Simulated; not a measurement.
Molecular dynamics of C₃H₆O₂Si

The run: molecular dynamics of C₃H₆O₂Si, SMILES [SiH3]C1OC=CO1. Method and program: RKS revPBE-d4/6-31G*.

The geometry comes from this level: PBE0-D4/def2-TZVP. Figures and captions count atoms from 1; the log counts them from 0 in places.

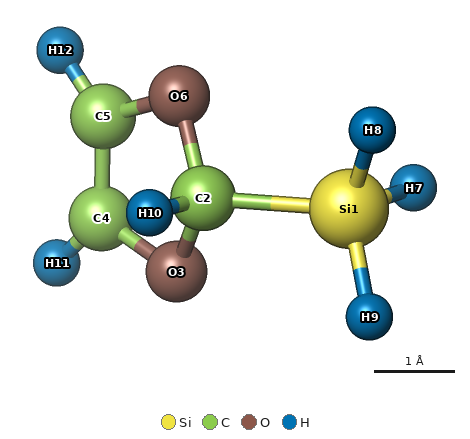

Fig. 1: The starting structure (ball-and-stick view, seen at a tilt; atoms are numbered from 1 in the order of the input). Bond lengths as drawn: C–C 1.32 Å, C–H 1.08 to 1.11 Å, C–O 1.38 to 1.43 Å, C–Si 1.90 Å and H–Si 1.48 Å.

Input file:
```yaml
crystal:
  periodic: [false, false, false]
  atoms:
    - {symbol: Si, position_ang: [-0.765644, 0.526939, 1.778735]}
    - {symbol: C, position_ang: [0.270368, 0.418156, 0.184102]}
    - {symbol: O, position_ang: [-0.559679, 0.527330, -0.969910]}
    - {symbol: C, position_ang: [0.051213, -0.305148, -1.881754]}
    - {symbol: C, position_ang: [0.910522, -1.104433, -1.268804]}
    - {symbol: O, position_ang: [0.919293, -0.847355, 0.084557]}
    - {symbol: H, position_ang: [-1.770580, -0.562271, 1.774274]}
    - {symbol: H, position_ang: [0.146099, 0.393644, 2.942646]}
    - {symbol: H, position_ang: [-1.431348, 1.853216, 1.816981]}
    - {symbol: H, position_ang: [1.049971, 1.200994, 0.111338]}
    - {symbol: H, position_ang: [-0.267633, -0.244713, -2.908091]}
    - {symbol: H, position_ang: [1.524521, -1.911458, -1.629973]}
basis:
  gaussian: {orbitals: "6-31G*"}
hamiltonian: {xc: {name: revPBE}, dispersion: d4}
md: {timestep: 1 fs, n_steps: 20, ensemble: nvt_langevin, temperature: 700, initial_velocities: maxwell_boltzmann, friction: 0.01, seed: 519}
```

Machine: 4 threads of INTEL XEON PLATINUM @ 2.10GHz, 23 GiB of memory available, shared host.

Launch command:
```bash
dft run in.yaml --threads 4 --pin off --events-out ev --progress --plain --max-ram 10444MiB
```

The program's output:
```
Functional definition: revPBE
  name "revPBE"
  cite "Zhang & Yang, Phys. Rev. Lett. 80, 890 (1998) doi:10.1103/PhysRevLett.80.890"
  cite "Perdew, Burke & Ernzerhof, Phys. Rev. Lett. 77, 3865 (1996) doi:10.1103/PhysRevLett.77.3865"
  parameter kappa = 1.245
  parameter beta = 0.06672455060314922
  exchange = pbe_x(kappa = kappa, mu = beta*pi^2/3)
  correlation = pbe_c(beta = beta)
1233 factors; their error is unknown
mean field evaluation 1: about -15169.5090 eV, gradient 4.5e1 eV
mean field evaluation 2: about -15166.1751 eV, gradient 6.2e1 eV
mean field evaluation 4: about -15174.0749 eV, gradient 4.4e0 eV
mean field evaluation 8: about -15174.1213 eV, gradient 7.7e-2 eV
mean field evaluation 16: about -15174.0171 eV, gradient 1.2e-4 eV
mean field -15174.01706255 eV, -557.6348417306 hartree, gradient 2.8e-5 eV, S^2 0.000000; 0 other end points of the search recorded, 0 dependent functions left out
the calculation of the forces begins
reference -15174.01710378 eV, -557.6348432456 hartree; 27, 27 occupied and 79, 79 virtual orbitals, 1233 factors
md step     0: t =     0.00 fs  T =   641.7 K  F+E_penalty+E_count = -15174.91220082 eV  E_kin = 0.995302 eV  (29 SCF iters)
these checks for a lower state are left out or cut short: starts, cluster_reference, orbital_swaps, neighbouring_geometries, increment
1233 factors; their error is unknown
mean field -15173.96703763 eV, -557.6330033486 hartree, gradient 6.2e-6 eV, S^2 0.000000; 0 other end points of the search recorded, 0 dependent functions left out
[... from here on the field's lines of each further geometry are left out, up to the last ...]
md step     1: t =     1.00 fs  T =   577.1 K  F+E_penalty+E_count = -15174.86047790 eV  E_kin = 0.895086 eV  (32 SCF iters, 5 dispersion substeps)
md step     2: t =     2.00 fs  T =   475.0 K  F+E_penalty+E_count = -15174.72848761 eV  E_kin = 0.736805 eV  (31 SCF iters, 5 dispersion substeps)
md step     3: t =     3.00 fs  T =   439.0 K  F+E_penalty+E_count = -15174.61297014 eV  E_kin = 0.680985 eV  (32 SCF iters, 5 dispersion substeps)
md step     4: t =     4.00 fs  T =   421.7 K  F+E_penalty+E_count = -15174.57465061 eV  E_kin = 0.654129 eV  (31 SCF iters, 5 dispersion substeps)
md step     5: t =     5.00 fs  T =   432.3 K  F+E_penalty+E_count = -15174.60067483 eV  E_kin = 0.670553 eV  (31 SCF iters, 5 dispersion substeps)
md step     6: t =     6.00 fs  T =   417.4 K  F+E_penalty+E_count = -15174.60950317 eV  E_kin = 0.647400 eV  (32 SCF iters, 5 dispersion substeps)
md step     7: t =     7.00 fs  T =   379.4 K  F+E_penalty+E_count = -15174.50844675 eV  E_kin = 0.588473 eV  (32 SCF iters, 5 dispersion substeps)
md step     8: t =     8.00 fs  T =   318.0 K  F+E_penalty+E_count = -15174.32952134 eV  E_kin = 0.493183 eV  (33 SCF iters, 5 dispersion substeps)
md step     9: t =     9.00 fs  T =   315.7 K  F+E_penalty+E_count = -15174.29012852 eV  E_kin = 0.489765 eV  (34 SCF iters, 5 dispersion substeps)
md step    10: t =    10.00 fs  T =   344.0 K  F+E_penalty+E_count = -15174.36786983 eV  E_kin = 0.533643 eV  (33 SCF iters, 5 dispersion substeps)
md step    11: t =    11.00 fs  T =   333.0 K  F+E_penalty+E_count = -15174.36850633 eV  E_kin = 0.516453 eV  (33 SCF iters, 5 dispersion substeps)
md step    12: t =    12.00 fs  T =   300.2 K  F+E_penalty+E_count = -15174.27324938 eV  E_kin = 0.465639 eV  (34 SCF iters, 5 dispersion substeps)
md step    13: t =    13.00 fs  T =   222.9 K  F+E_penalty+E_count = -15174.19299041 eV  E_kin = 0.345679 eV  (35 SCF iters, 5 dispersion substeps)
md step    14: t =    14.00 fs  T =   244.8 K  F+E_penalty+E_count = -15174.21345497 eV  E_kin = 0.379737 eV  (35 SCF iters, 5 dispersion substeps)
md step    15: t =    15.00 fs  T =   295.9 K  F+E_penalty+E_count = -15174.32478190 eV  E_kin = 0.458934 eV  (34 SCF iters, 5 dispersion substeps)
md step    16: t =    16.00 fs  T =   376.5 K  F+E_penalty+E_count = -15174.45359471 eV  E_kin = 0.583936 eV  (34 SCF iters, 5 dispersion substeps)
md step    17: t =    17.00 fs  T =   438.7 K  F+E_penalty+E_count = -15174.49310792 eV  E_kin = 0.680547 eV  (31 SCF iters, 5 dispersion substeps)
md step    18: t =    18.00 fs  T =   376.5 K  F+E_penalty+E_count = -15174.41299789 eV  E_kin = 0.584013 eV  (35 SCF iters, 5 dispersion substeps)
md step    19: t =    19.00 fs  T =   376.9 K  F+E_penalty+E_count = -15174.40054075 eV  E_kin = 0.584618 eV  (34 SCF iters, 5 dispersion substeps)
the calculation of the forces begins
reference -15173.66552347 eV, -557.6219229077 hartree; 27, 27 occupied and 79, 79 virtual orbitals, 1233 factors
1233 factors; their error is unknown
mean field evaluation 192: about -15173.6655 eV, gradient 5.3e-2 eV
mean field -15173.66548211 eV, -557.6219213877 hartree, gradient 1.6e-5 eV, S^2 0.000000; 1 other end points of the search recorded, 0 dependent functions left out
the calculation of the forces begins
reference -15173.66552347 eV, -557.6219229077 hartree; 27, 27 occupied and 79, 79 virtual orbitals, 1233 factors
md step    20: t =    20.00 fs  T =   448.6 K  F+E_penalty+E_count = -15174.54547172 eV  E_kin = 0.695869 eV  (31 SCF iters, 5 dispersion substeps)
```

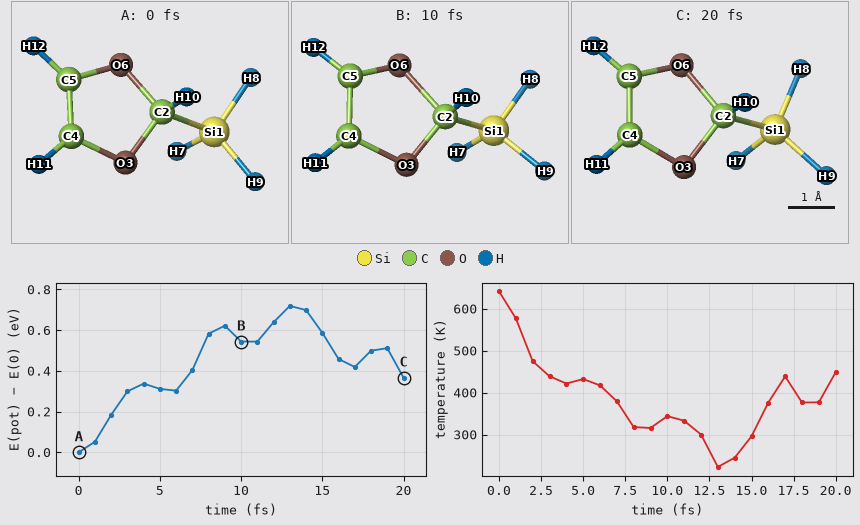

Fig. 2: Frames of the molecular dynamics (ball-and-stick, seen at a tilt) above the curves, on which the letters mark them. The trajectory kept here has 21 frames over 20 fs. The temperature starts at 642 K, ranges from 223 to 642 K and averages 342 K over the second half. The potential energy ends 0.367 eV above its first value. After an unweighted best fit of the last frame on the first, the root-mean-square displacement is 0.17 Å, and H9 has moved furthest (0.29 Å).

```
Total energy: -15174.54551308 eV, -557.6542619293 hartree
Atom 0 at    -0.766574     0.546311     1.794139 Å, force    -0.200007     0.295856     0.326834 eV/Å
Atom 1 at     0.200860     0.555381     0.106361 Å, force    -0.676674    -1.646105     0.707395 eV/Å
Atom 2 at    -0.679639     0.506620    -1.056133 Å, force     1.461217    -0.972047    -0.008795 eV/Å
Atom 3 at     0.094470    -0.363992    -1.907443 Å, force    -0.617894     0.508956     0.192980 eV/Å
Atom 4 at     1.037724    -1.068112    -1.234727 Å, force    -2.630368     2.037515     1.399496 eV/Å
Atom 5 at     0.891500    -0.826442     0.181302 Å, force     0.173440     1.870053    -1.494421 eV/Å
Atom 6 at    -1.867838    -0.445387     1.621726 Å, force     0.068391    -0.210978     0.068343 eV/Å
Atom 7 at     0.172898     0.156436     2.970490 Å, force    -0.484459     0.286321    -0.729676 eV/Å
Atom 8 at    -1.511239     1.861860     2.092165 Å, force     0.540006    -0.357972    -0.117784 eV/Å
Atom 9 at     0.917400     1.367029    -0.074944 Å, force     0.634193    -0.084780    -0.011971 eV/Å
Atom 10 at    -0.265770    -0.370185    -2.942738 Å, force     0.342868    -0.056126     0.182950 eV/Å
Atom 11 at     1.601172    -1.875822    -1.550222 Å, force     1.389288    -1.670693    -0.515351 eV/Å
Dipole moment:     0.168212     0.017136    -0.216890 e Å
```

Trajectory as extended XYZ (Å, eV, eV/Å), 9 of the 21 frames kept, from step=0 to step=20:
```
12
Properties=species:S:1:pos:R:3:forces:R:3 step=0 time_fs=0.0 energy=-15174.91220 temperature=641.7
Si   -0.7656    0.5269    1.7787   -0.0551  -0.0337   0.0300
C     0.2704    0.4182    0.1841    0.0510   0.2609   0.2681
O    -0.5597    0.5273   -0.9699   -1.0163   0.7644  -0.1297
C     0.0512   -0.3051   -1.8818   -0.2920   0.1874  -0.7898
C     0.9105   -1.1044   -1.2688    0.5794  -0.6185  -0.1714
O     0.9193   -0.8474    0.0846    0.5164  -0.6648   0.9605
H    -1.7706   -0.5623    1.7743   -0.1793  -0.1824   0.0154
H     0.1461    0.3936    2.9426    0.1504  -0.0277   0.2251
H    -1.4313    1.8532    1.8170   -0.1343   0.2363   0.0233
H     1.0500    1.2010    0.1113    0.3077   0.3240  -0.0097
H    -0.2676   -0.2447   -2.9081   -0.1628   0.0616  -0.3529
H     1.5245   -1.9115   -1.6300    0.2349  -0.3074  -0.0687
12
Properties=species:S:1:pos:R:3:forces:R:3 step=2 time_fs=2.0 energy=-15174.72849 temperature=475.0
Si   -0.7642    0.5257    1.7722    0.0595   0.0483   0.9006
C     0.2466    0.4527    0.1758    1.4849  -0.0978   0.0314
O    -0.5659    0.5211   -0.9667   -1.1883   0.6335  -0.5964
C     0.0516   -0.3320   -1.8758   -0.8138   0.8202  -1.6431
C     0.9305   -1.0871   -1.2571    2.1700  -3.3611  -0.8491
O     0.9156   -0.8492    0.0821    0.4384   0.0468   1.5969
H    -1.7628   -0.5826    1.7924   -0.0942   0.0127  -0.0732
H     0.1331    0.3975    2.9934   -0.0898  -0.0440  -0.3593
H    -1.3904    1.8756    1.8699   -0.2057   0.0862  -0.0724
H     1.0820    1.2261    0.0846   -0.4722  -0.2341   0.1142
H    -0.2559   -0.2915   -2.9218   -0.0674   0.1244   0.1941
H     1.5527   -2.0131   -1.6292   -1.2214   1.9649   0.7563
12
Properties=species:S:1:pos:R:3:forces:R:3 step=5 time_fs=5.0 energy=-15174.60067 temperature=432.3
Si   -0.7629    0.5229    1.7691    0.1010   0.3963   1.5943
C     0.2236    0.5081    0.1653    1.9304  -1.3286  -0.2951
O    -0.5859    0.5172   -0.9678   -0.8576   0.2055  -1.1167
C     0.0533   -0.3651   -1.8839   -0.8354   1.2696  -1.0844
C     0.9649   -1.0749   -1.2475    1.1174  -3.0862  -0.5175
O     0.9081   -0.8567    0.0847    0.4168   0.9397   1.9937
H    -1.7669   -0.5850    1.8185   -0.0621   0.1102  -0.1952
H     0.1044    0.3994    3.0481   -0.1590  -0.1058  -0.8040
H    -1.3340    1.9046    1.9381   -0.2734  -0.1302  -0.1823
H     1.0926    1.2357    0.0527   -0.5957  -0.1386   0.1321
H    -0.2613   -0.3459   -2.9269   -0.0726   0.1901   0.1629
H     1.5113   -2.0399   -1.5589   -0.7099   1.6780   0.3122
12
Properties=species:S:1:pos:R:3:forces:R:3 step=8 time_fs=8.0 energy=-15174.32952 temperature=318.0
Si   -0.7618    0.5221    1.7708    0.1090   0.7240   1.2100
C     0.2124    0.5527    0.1512    0.8233  -2.7351  -0.0208
O    -0.6109    0.5183   -0.9687   -0.2809  -0.3193  -1.6181
C     0.0542   -0.3815   -1.9026    0.3923   0.8311   0.9070
C     1.0078   -1.0758   -1.2404   -3.1398   2.6497   0.5886
O     0.9013   -0.8641    0.0979    0.4533   1.6223   1.6917
H    -1.7635   -0.5680    1.8113   -0.2586  -0.0557  -0.2321
H     0.0627    0.3929    3.0418    0.1874  -0.2081  -0.4927
H    -1.2894    1.9144    1.9812   -0.3974  -0.0948  -0.2132
H     1.0499    1.2438    0.0344    0.3968   0.5714  -0.0690
H    -0.2452   -0.3737   -2.9325   -0.2935   0.2711  -0.4374
H     1.4278   -1.9595   -1.4589    2.0081  -3.2566  -1.3139
12
Properties=species:S:1:pos:R:3:forces:R:3 step=10 time_fs=10.0 energy=-15174.36787 temperature=344.0
Si   -0.7604    0.5228    1.7752   -0.2509   0.6025   0.2572
C     0.2068    0.5727    0.1371    0.3671  -2.8744   0.3988
O    -0.6289    0.5205   -0.9740    0.1460  -0.5913  -1.7053
C     0.0566   -0.3845   -1.9125    0.7206   0.5678   1.1848
C     1.0277   -1.0733   -1.2320   -2.8301   1.0127  -0.0191
O     0.8981   -0.8688    0.1148    0.4844   1.9193   1.0335
H    -1.7693   -0.5622    1.7822   -0.2548  -0.0431  -0.2071
H     0.0283    0.3808    3.0077    0.7029  -0.3240   0.2205
H    -1.2805    1.9010    2.0026   -0.5015   0.1414  -0.1877
H     1.0238    1.2818    0.0239    0.5820   0.4824  -0.1711
H    -0.2411   -0.3810   -2.9538   -0.1608   0.2689  -0.0619
H     1.4403   -2.0122   -1.4605    0.9951  -1.1623  -0.7426
12
Properties=species:S:1:pos:R:3:forces:R:3 step=12 time_fs=12.0 energy=-15174.27325 temperature=300.2
Si   -0.7595    0.5252    1.7794   -0.5047   0.1363  -0.4354
C     0.2012    0.5835    0.1241    0.6454  -2.1602   0.6759
O    -0.6436    0.5222   -0.9844    0.5748  -0.7896  -1.5308
C     0.0643   -0.3838   -1.9169    0.2794   0.5751   0.4135
C     1.0366   -1.0693   -1.2269   -1.4817  -1.9827  -0.6080
O     0.8974   -0.8699    0.1333    0.4649   2.0902   0.2061
H    -1.7835   -0.5591    1.7383   -0.1050   0.0724  -0.1322
H     0.0182    0.3631    2.9891    0.9452  -0.3940   0.6001
H    -1.2939    1.8727    2.0172   -0.6068   0.5291  -0.1172
H     1.0123    1.3431    0.0115    0.0298  -0.2948  -0.1393
H    -0.2636   -0.3691   -2.9808    0.2688   0.1461   0.8791
H     1.4945   -2.1077   -1.4935   -0.5102   2.0721   0.1884
12
Properties=species:S:1:pos:R:3:forces:R:3 step=15 time_fs=15.0 energy=-15174.32478 temperature=295.9
Si   -0.7590    0.5314    1.7833   -0.1477   0.0618  -0.1379
C     0.1974    0.5888    0.1077    0.5557  -1.6012   0.9673
O    -0.6593    0.5216   -1.0064    1.0555  -0.9549  -1.1540
C     0.0755   -0.3752   -1.9183    0.2943   0.3207   0.8175
C     1.0443   -1.0739   -1.2284   -1.4396  -1.6792  -0.2709
O     0.8934   -0.8620    0.1575    0.4174   2.1943  -0.8207
H    -1.8001   -0.5272    1.6732   -0.0808  -0.0533  -0.0169
H     0.0699    0.3026    3.0000    0.3602  -0.1877  -0.0843
H    -1.3654    1.8543    2.0332   -0.3521   0.4206  -0.0473
H     0.9824    1.4007   -0.0125   -0.1695  -0.8308  -0.1108
H    -0.2721   -0.3652   -2.9629    0.2673   0.0691   0.4458
H     1.5458   -2.0978   -1.5183   -0.7606   2.2405   0.4122
12
Properties=species:S:1:pos:R:3:forces:R:3 step=18 time_fs=18.0 energy=-15174.41300 temperature=376.5
Si   -0.7613    0.5409    1.7889   -0.1580   0.2112   0.3641
C     0.2022    0.5740    0.1040   -0.4731  -1.9540   0.8696
O    -0.6718    0.5135   -1.0340    1.3797  -1.0290  -0.5903
C     0.0855   -0.3683   -1.9173    0.4842   0.1906   1.8484
C     1.0482   -1.0769   -1.2340   -3.9150   3.2835   1.2680
O     0.8909   -0.8446    0.1728    0.3263   2.1248  -1.3144
H    -1.8425   -0.4828    1.6328    0.0967  -0.0693   0.0628
H     0.1470    0.2095    2.9972   -0.3342   0.1543  -0.7257
H    -1.4613    1.8641    2.0719    0.2679  -0.2090  -0.1059
H     0.9294    1.3879   -0.0474    0.5789  -0.2344  -0.1039
H    -0.2589   -0.3761   -2.9287   -0.0719   0.0351  -0.7239
H     1.5451   -1.9137   -1.5244    1.8185  -2.5037  -0.8488
12
Properties=species:S:1:pos:R:3:forces:R:3 step=20 time_fs=20.0 energy=-15174.54547 temperature=448.6
Si   -0.7666    0.5463    1.7941   -0.2000   0.2959   0.3268
C     0.2009    0.5554    0.1064   -0.6767  -1.6461   0.7074
O    -0.6796    0.5066   -1.0561    1.4612  -0.9720  -0.0088
C     0.0945   -0.3640   -1.9074   -0.6179   0.5090   0.1930
C     1.0377   -1.0681   -1.2347   -2.6304   2.0375   1.3995
O     0.8915   -0.8264    0.1813    0.1734   1.8701  -1.4944
H    -1.8678   -0.4454    1.6217    0.0684  -0.2110   0.0683
H     0.1729    0.1564    2.9705   -0.4845   0.2863  -0.7297
H    -1.5112    1.8619    2.0922    0.5400  -0.3580  -0.1178
H     0.9174    1.3670   -0.0749    0.6342  -0.0848  -0.0120
H    -0.2658   -0.3702   -2.9427    0.3429  -0.0561   0.1830
H     1.6012   -1.8758   -1.5502    1.3893  -1.6707  -0.5154
```

Key numbers:

```tsv
quantity	value
outcome	finished
mean temperature over the second half	342 K
trajectory	20 steps, 20 fs
ensemble	nvt_langevin
temperature in the input	700 K
time step	1 fs
potential energy (last step)	−15174.5455 eV
mean-field energy (last step)	−15173.6655 eV
dispersion energy (last step)	−0.8800 eV
SCF solution under orbital rotations (last step)	stable
largest force (length of the vector) (last step)	3.610 eV/Å
dipole moment (last step)	1.32 D
wall time	17 s (CPU time 59 s)
peak memory	0.58 GiB
```

So short a trajectory is not equilibrated. The logged temperature at the start can lie below the typed one, since it is counted over all degrees of freedom. The temperature stays far from the 700 K of the thermostat over the second half: the run isn't equilibrated.

Hardware used: 4 threads of Intel Xeon Platinum 8581C. The machine was shared, and the program was a development build.
